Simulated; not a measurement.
# Density of states and valence spectrum of AlN

AlN, hexagonal, space group P6₃mc (No. 186); a = 3.113 Å and c = 4.981 Å. Calculated with the r²SCAN functional (a plane-wave cutoff of 500 eV and 12 × 12 × 6 k-points); the density of states was taken on 18 × 18 × 10 k-points. Each shell's density of states is weighted with its atomic cross section and broadened (Gaussian of 0.35 eV, Lorentzian of 0.1 eV growing by 0.05 eV per eV of depth).

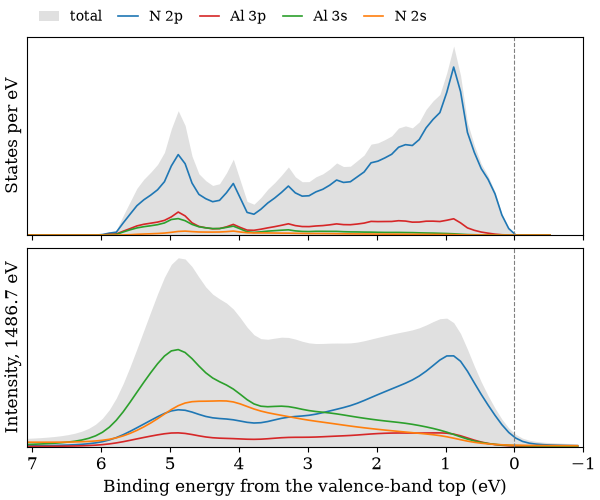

Of the filled states in the plot 78 % are N 2p, but they give 36 % of the intensity that these states yield at 1486.7 eV, since their cross section per electron is small. In the plot the spectrum peaks at 1.0 eV (N 2p, 70 %) and 4.9 eV (Al 3s, 51 %). Another strong line lies outside the plot: N 2s at 13.7 eV.

Kohn–Sham levels stand in for ionisation energies here, which is an approximation.

Cost of the run (SCF and DOS, r2SCAN, AlN, 4 atoms, k-mesh 12×12×6, cutoff 500 eV, dense mesh 18×18×10): 7 s of wall time on 4 threads of Arm Neoverse V2, shared host.
